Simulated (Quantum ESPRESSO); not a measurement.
# Atoms in Mo₃Si

Mo₃Si (space group Pm3̄n, No. 223), with a = 4.831 Å. Cell and atoms were relaxed with LDA in Quantum ESPRESSO.

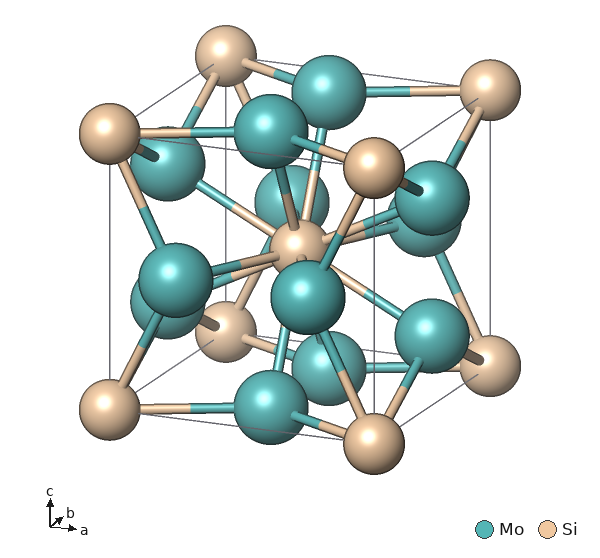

The picture shows more atoms than one cell owns: a corner is shared by eight cells, an edge by four and a face by two. That gives:

| element | place | drawn | share of each | atoms |
| --- | --- | --- | --- | --- |
| Mo | on a face | 12 | 1/2 | 6 |
| Si | at a corner | 8 | 1/8 | 1 |
| Si | inside | 1 | 1 | 1 |

So the cell holds 6 Mo and 2 Si, which is two formula units of Mo₃Si.

Its volume is 112.72 Å³ and the atoms in it weigh 631.87 u, so the density is 631.87 × 1.6605 / 112.72 = 9.31 g/cm³.

Measured cost: 1.9 min on 4 MPI ranks of Arm Neoverse V2, shared host (Quantum ESPRESSO's pw.x, cell relaxation, LDA, SiMo3, 8 atoms, k-mesh 6×6×6, cutoff 612.3 eV).

[This study's Quantum ESPRESSO runs used version 7.5.]
